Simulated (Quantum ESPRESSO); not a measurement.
# Density of states of 1H-WTe₂ monolayer

1H-WTe₂ monolayer, a = 3.452 Å in the plane. Calculated in Quantum ESPRESSO with the PBEsol functional (a plane-wave cutoff of 544 eV and 12 × 12 × 1 k-points). The curves are smoothed (Gaussian, σ = 0.16 eV). Zero is the top of the valence band.

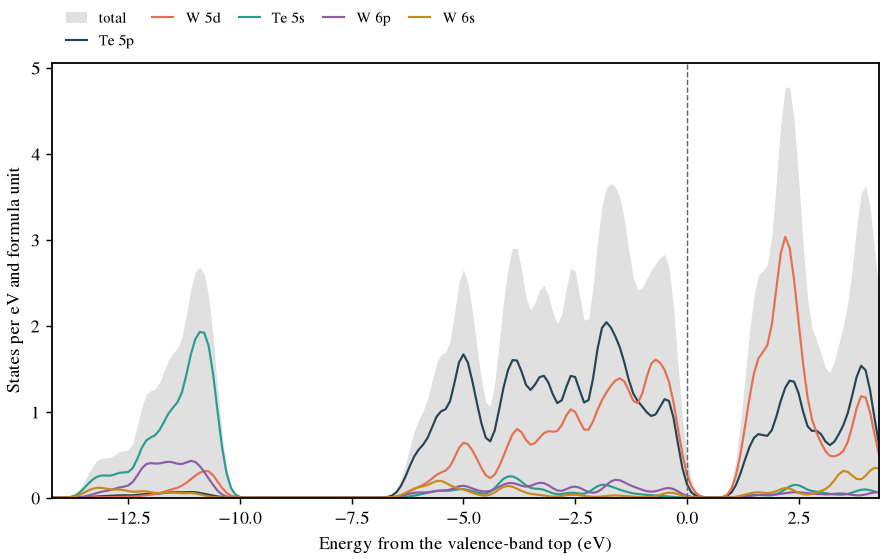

At the top of the valence band, within 1 eV of its edge, the states are a mix of W 5d (55 %) and Te 5p (39 %). Above the gap of 1.3 eV, the first 1.5 eV of empty states are mostly W 5d (61 %) with Te 5p (29 %). The tallest filled peak in the plot stands near −1.7 eV and is a mix of Te 5p (55 %) and W 5d (36 %). The filled states in the plot form two groups, 3.8 eV from each other: 14 electrons per formula unit between −6.5 and 0.0 eV (Te 5p leads) and 4 electrons per formula unit between −13.6 and −10.3 eV (Te 5s leads).

PBEsol as a rule gives too small a gap. The run has no spin–orbit coupling, which matters for W and Te. The stable form of such sheets is the distorted 1T′ one, which has next to no gap.

Wall times in the study that this comes from, which may hold more runs than are used here (PBEsol, Te2W, 3 atoms, k-mesh 12×12×1, cutoff 544.2 eV), all on 4 MPI ranks of Arm Neoverse V1, shared host:

| program | run | wall time |
| --- | --- | --- |
| Quantum ESPRESSO's pw.x | SCF | 23 s |
| Quantum ESPRESSO's projwfc.x | projections | 1.1 s |

Each time is that of one step. Some steps read the files of earlier runs, which need not all be listed here.

[This study's Quantum ESPRESSO runs used version 7.5.]
